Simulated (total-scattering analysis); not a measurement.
# Aqueous RbCl at different concentrations

The plot shows three simulated samples of aqueous RbCl at 300 K that differ in molality. The method: classical molecular dynamics, Joung-Cheatham ions (J. Phys. Chem. B 112, 9020 (2008)); SPC/E water (Berendsen, Grigera and Straatsma, J. Phys. Chem. 91, 6269 (1987)). Each curve is an average over some 12 ps.

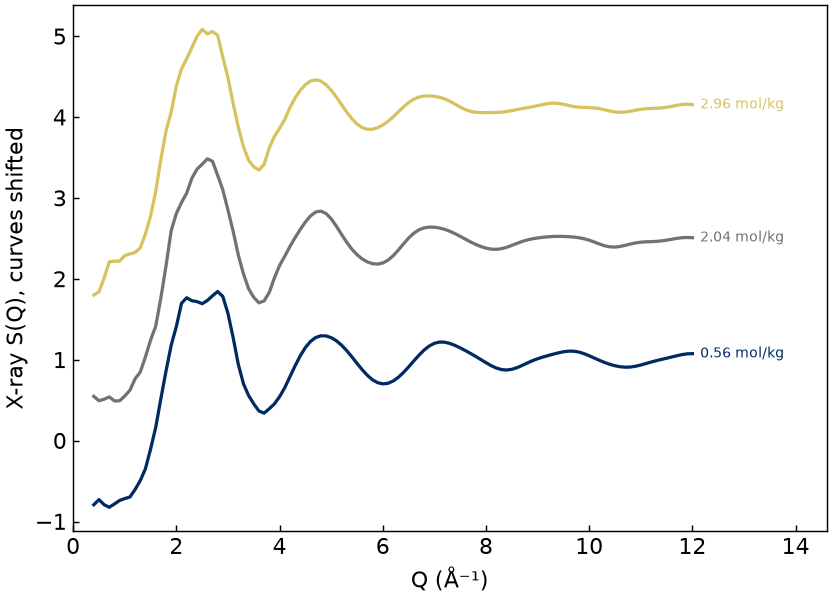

| molality (mol/kg) | density (g/cm³) | highest peak of S(Q) (Å⁻¹) | S there |
| --- | --- | --- | --- |
| 0.56 | 1.05 | 2.82 | 1.85 |
| 2.04 | 1.17 | 2.63 | 2.03 |
| 2.96 | 1.23 | 2.50 | 1.97 |

The density rises by 17 % from 0.56 mol/kg to 2.96 mol/kg. The highest peak of the X-ray S(Q) goes from 1.85 to 1.97. S(Q) may fall below zero in this (Faber–Ziman) form, because a smooth part from the difference between the atoms, ⟨f²⟩ − ⟨f⟩², is taken off first.

Measured cost of this study's runs, whether or not they are used above (LAMMPS, dynamics of 21800 steps in all), all on 1 thread of Arm Neoverse V1, shared host:

| formula | atoms | wall time |
| --- | --- | --- |
| RbH200ClO100 | 906 | 89 s |
| Rb11H600Cl11O300 | 922 | 89 s |
| Rb4H150Cl4O75 | 932 | 87 s |
